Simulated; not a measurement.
# Cu_C in C (Fd-3m), charge 0, part 2 of 2

Aim: the structure, spin and electronic states of Cu_C in C (Fd-3m) with charge 0. The model is a cell of 128 host atoms with 1 C taken out and 1 Cu put in.

Plane-wave PAW DFT, PBEsol; relaxation and single points of a defect supercell.

So far: The structure; Relaxation, PBEsol.

## (3) Single point on the relaxed structure

Level of this step: plane-wave PAW DFT, PBEsol; single point of a neutral defect supercell on the structure relaxed with PBEsol; PAW set soft_1.

The relaxed structure is kept and the sampling changed to a 2×2×2 shifted mesh. This run also reports how far each state near the gap is spread, and the spin density at the nuclei.

The sampling is now a 2×2×2 shifted mesh.

q0_M1.point/input.yaml

```yaml
crystal:
  checkpoint: "../q0_M1.relax.run"
  host: checkpoint
basis:
  ecutwfc: 420
  xc_grid: 2
hamiltonian:
  xc: pbesol
  pseudopotentials: { kind: paw, paw: { folder: soft_1 }, xc_functional: pbe }
kpoints:
  mp_grid: { grid: [2, 2, 2], shift: [0.5, 0.5, 0.5] }
magnetization:
  spin_polarized: true
  initial_magnetization: 1
  spin_locking: { lock_magnetization: hard }
scf:
  occupations: { method: fermi_dirac, width: 0.01 }
  max_iter: 80
output:
  forces: true
  eigenvalues: true
  charged_corrections:
    epsilon: 5.87
    static_epsilon: 5.87
    defect_position: [0.5, 0.5, 0.5]
  eigenstates: { localisation: true }
  populations: true
  efg: {}
checkpoint:
  read: "../q0_M1.relax.run"
  write: "../q0_M1.point.run"
  compress: false
  write_wavefunctions: false
  write_every: 100000
```

Run with:

```bash
> dft run input.yaml --threads 4 --pin off --max-ram 15073MiB --backend cpu --events-out ev --progress --plain --runs-dir out
```

Numbers of over 12 decimals in the logs are rounded to 6 here.

What it wrote:

```text
[...]
crystal.checkpoint: the structure is that of <dir>, a `relax` run, at its step 10: its result, under pbesol at a charge of 0 e; 128 atoms read, 0 with a starting moment; crystal.structure_sha256 for this input is
[...]
Crystal: 128 atoms, lattice volume = 718.100 Å³
Basis set: ecut = 420 eV, 14163 PW (Γ), exchange–correlation on 144×144×144 points (8 copies of the dense FFT grid, shifted against one another)
Bands: 392, of which v1, the nominal top of the filled ones, is band 264 counted from 1 (263 counted from 0)
Symmetry: 1 space group operations
[...]
k-points: 4 of 8 (time reversal used)
[...]
Stability of the state it starts from, as read at its close in the collinear treatment: not read negative (Ritz values of 1 − χ₀K, real part plus size of imaginary part, from 0.24 to 0.80, by its mixing steps under no symmetry); [...]
Starting moments: Σ|m| = 1 μB on 128 of 128 sites; this step starts from the density that it was given
[...]
iter 1 solved again at ethr=5.93e-5 eV; its pass at ethr=3.10e-3 eV (dr2=3.13e-1 eV) is discarded
[...]
SCF iter  12: F=-37906.241982 eV  HF=-37906.241982 eV  |F-HF|=4.26e-9  |Δ(HF+E_count)|=   1.34e-9  Δρ=5.52e-7 (↑5.52e-7 ↓2.94e-7)  dr2=5.41e-9  dr2_m=4.86e-10  M=1.000 μB ∫|m|=1.130 μB  ethr=6.75e-12  ⟨swp⟩=3.2  Hψ=5726  notcnv=0
SCF 1 converged in 12 iterations: F = -37906.241982 eV  dr2 = 5.41e-9
[...]
SCF converged after 12 iterations
[...]
Magnetization: 1.0000 μB (264.0000 up, 263.0000 down)
Absolute magnetization: 1.1383 μB (∫|ρ↑−ρ↓|, with the PAW one-centre terms)
[...]
Per-site moments (μB) at R_I (Å): [(-2.541304823896223e-5, 0.634348), (0.000256223, 0.634192), (-4.994866771014758e-5, 0.634124), [... 125 left out ...]
Free energy (F): -37906.241982 eV
[...]
Internal energy: -37906.241662 eV  (E = F + TS)
E sigma→0 (E₀):  -37906.241822 eV
Entropy (-TS):   -0.000320 eV (-0.003 meV/atom)
Fermi energy:    15.051953 (↑ 15.071824, ↓ 14.963638) eV
[...]
--- Forces (eV/Å), atoms counted from 1 ---
  atom   1  C      0.03530727     0.03677372     0.03675411
  atom   2  C     -0.02780170    -0.03747693    -0.03765640
  [... 51 atoms left out ...]
  atom  54  C      0.30907261     0.19666356     0.19167687
  atom  55  C      0.07859215    -0.16319842    -0.03377591
  [... 21 atoms left out ...]
  atom  77  C      0.04777613    -0.03515213     0.03835399
  atom  78  C      0.10329408     0.05301631     0.13255876
  [... 4 atoms left out ...]
  atom  83  C      0.04677493     0.03839949    -0.03629757
  atom  84  C      0.10215501     0.13322306     0.05373154
  atom  85  Cu    -0.22632900    -0.05475131    -0.05221335
  atom  86  C      0.02980944     0.02832368     0.02768276
  [... 22 atoms left out ...]
  atom 109  C     -0.03863894     0.05658125    -0.13054783
  [... 5 atoms left out ...]
  atom 115  C     -0.03980577    -0.13129191     0.05703692
  [... 13 atoms left out ...]
  max |Σ_I F_I| component: 1.20e-5 eV/Å
--- PAW observables at the nuclei: V_zz in 10²¹ V/m², potentials from the cell's mean, atoms counted from 1 ---
  [... 106 lines on atoms farther from the defect left out ...]
  atom  54  C  V_zz =    -2.526635   η = 0.2549   by run symmetry: allowed
            electrostatic potential = -420.688237 V   contact ρ = 860.211432 e/Å³   contact ρ_s (e/Å³): all electrons -0.031968, valence -0.050003
  atom  55  C  V_zz =    +0.252131   η = 0.7029   by run symmetry: allowed
[...]
atom  77  C  V_zz =    -0.346426   η = 0.6862   by run symmetry: allowed
[...]
atom  78  C  V_zz =    -0.833902   η = 0.1426   by run symmetry: allowed
[...]
atom  83  C  V_zz =    -0.346215   η = 0.6868   by run symmetry: allowed
[...]
atom  84  C  V_zz =    -0.829410   η = 0.1447   by run symmetry: allowed
[...]
atom  85  Cu V_zz =   -18.259247   η = 0.3259   by run symmetry: allowed
[...]
atom  86  C  V_zz =    -2.782473   η = 0.2097   by run symmetry: allowed
[...]
atom 109  C  V_zz =    +0.311692   η = 0.9229   by run symmetry: allowed
[...]
atom 115  C  V_zz =    +0.311790   η = 0.9158   by run symmetry: allowed
[...]
--- Band table (eV; the first three rows and the last of 8) ---
[...]
[... further k-points left out ...]
--- Löwdin populations: 128 sites ---
  site symbol       q [e]    m [muB]
     0      C      3.9872    -0.0001
     1      C      3.9870     0.0005
  [... 51 atoms left out ...]
    53      C      4.2730    -0.0321
    54      C      4.0007     0.0063
  [... 21 atoms left out ...]
    76      C      3.9885    -0.0053
    77      C      4.1863     0.2824
  [... 4 atoms left out ...]
    82      C      3.9885    -0.0053
    83      C      4.1861     0.2816
    84     Cu     17.8911     0.1297
    85      C      4.2923     0.0765
  [... 22 atoms left out ...]
   108      C      3.9894    -0.0075
  [... 5 atoms left out ...]
   114      C      3.9894    -0.0075
  [... 13 atoms left out ...]
  spilling = 0.003439 (of n_electrons = 527.000000)
```

The job ended after 5.4 min (4 threads of Arm Neoverse V1, shared host; peak memory 5.7 GiB).

In the SCF lines HF is the Harris–Foulkes energy and dr2 the Hartree energy of the density residual, in eV; the loop may stop once dr2 is under the threshold and the program's other checks hold. Hψ counts applications of the Hamiltonian.

Under PBEsol at a 2×2×2 shifted mesh the largest force component on this structure is 0.31 eV/Å, so it isn't at rest in these settings.

From eigenstates.tsv, first k-point; energies on the run's zero. The participation number counts the atoms that a state is spread over, of 128; bands count from 0.

```tsv
spin	band	energy (eV)	occupation	participation	largest share on	share
down	257	12.362	1.00	116.4	C34	0.01
down	258	12.405	1.00	113.8	C4	0.01
down	259	12.823	1.00	116.6	Cu85	0.02
down	260	13.272	1.00	114.6	Cu85	0.02
down	261	13.302	1.00	115.1	Cu85	0.02
down	262	14.850	1.00	8.3	C86	0.22
down	263	15.455	0.00	8.1	Cu85	0.23
down	264	15.574	0.00	10.4	Cu85	0.23
down	265	18.212	0.00	119.2	C53	0.01
down	266	18.259	0.00	116.8	C95	0.01
down	267	18.280	0.00	116.6	C43	0.02
up	258	12.393	1.00	113.1	C4	0.01
up	259	12.813	1.00	115.6	Cu85	0.02
up	260	13.264	1.00	113.8	Cu85	0.02
up	261	13.273	1.00	111.0	Cu85	0.02
up	262	14.767	1.00	8.1	C86	0.24
up	263	15.027	0.99	8.7	Cu85	0.22
up	264	15.407	0.00	9.9	Cu85	0.22
up	265	18.205	0.00	119.3	C53	0.01
up	266	18.253	0.00	116.8	C95	0.01
up	267	18.273	0.00	116.9	C43	0.02
up	268	18.294	0.00	117.3	C119	0.01
```

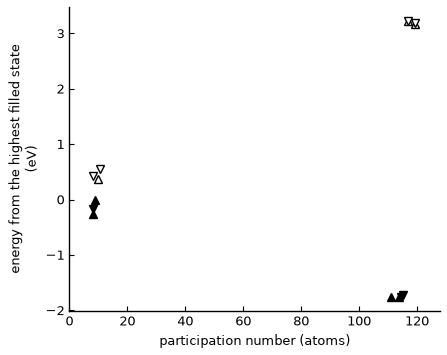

States next to the filling edge at the first k-point: energy against spread. Filled marks are occupied, open marks empty; triangles up and down are the spins.

Under PBEsol at the first k-point of a 2×2×2 shifted mesh, the highest filled state is spin up, spread over 9 of 128 atoms, and the lowest empty one, 0.38 eV above it, is spin up, spread over 10 of 128 atoms.

Valence electrons by atom (Löwdin), nearest atoms first, with the excess over far atoms of the same element, which can also hold differences between inequivalent host sites (the log counts sites from 0):

```tsv
atom	distance from the centre (Å)	electrons	excess
Cu85	0.13	17.891	-
C78	1.73	4.186	0.199
C84	1.74	4.186	0.199
C54	1.81	4.273	0.286
C86	1.81	4.292	0.305
C109	2.52	3.989	0.002
C115	2.52	3.989	0.002
C77	2.52	3.989	0.001
```

The largest moments in the atoms' spheres: Cu85 0.16, C78 0.11, C84 0.11, C86 0.03, C72 0.02, C90 0.02 μB.

Isotropic hyperfine couplings from the contact spin densities (Fermi contact term with core polarisation, no dipolar part), the largest:

```tsv
atom	isotope	distance from the centre (Å)	contact spin density (e/Å³)	A (MHz)
Cu85	63Cu	0.13	-0.702	-123.4
C78	13C	1.73	0.209	34.8
C84	13C	1.74	0.208	34.7
C72	13C	3.90	0.113	18.8
C90	13C	3.90	0.113	18.8
C70	13C	3.88	0.0746	12.4
C82	13C	3.89	0.0743	12.4
C102	13C	3.88	0.0662	11.0
C114	13C	3.89	0.0660	11.0
C109	13C	2.52	-0.0430	-7.2
```

## (4) What came out

* charge: 0
* total moment: 1.00 μB, locked in the input
* energy gained in the first finished relaxation of this state as set up: 11.18 eV, from the randomly displaced start
* largest displacement from the ideal sites: 0.28 Å
* neighbours of Cu85: C 1.74, C 1.74, C 1.81, C 1.81, C 2.44, C 2.44, C 2.45, C 2.45 Å
* move of Cu85 off its site: 0.13 Å
* highest filled state at the first k-point: spin up, spread over 9 of 128 atoms
* lowest empty state at the first k-point: 0.38 eV above it, spin up, spread over 10 of 128 atoms

What this shows: At charge 0 the cell relaxes by 11.18 eV from its start (a figure that depends in part on that start) in its first finished relaxation; after the last one (PBEsol) atoms stand up to 0.28 Å from the ideal sites; at the first k-point the highest filled state is spread over 9 of 128 atoms and the lowest empty one lies 0.38 eV above it. place-levels (PBEsol) holds charge 0 at 1 μB, and puts (+1/0) at 0.76 eV and (0/−1) at 2.01 eV above the valence top, with a gap of 4.02 eV. The energy fell by 11.184 eV from the randomly displaced start; against the sites as typed, C86 ends farthest off, by 0.28 Å, once the mean shift is taken out. What this leaves open: PBEsol makes the gap too small and tends to spread out bound carriers; force components of up to 0.31 eV/Å remain in a run at the final settings.

[Logs are printed without paths, hosts, clocks, repeated set-up lines and the standing remarks that a program may print on its own settings, such as how far it seeks lower states.]

[Hosts, paths, dates, database ids (printed as entryN), source tags and the programs' standing remarks are cut or masked in the printed files.]

[A defect's name tells the site on which it was built; relaxed atoms can leave that site.]

[For some hosts the program warned that the k-mesh of the response run may be too coarse for force constants and the static dielectric constant; such warnings are not shown here.]
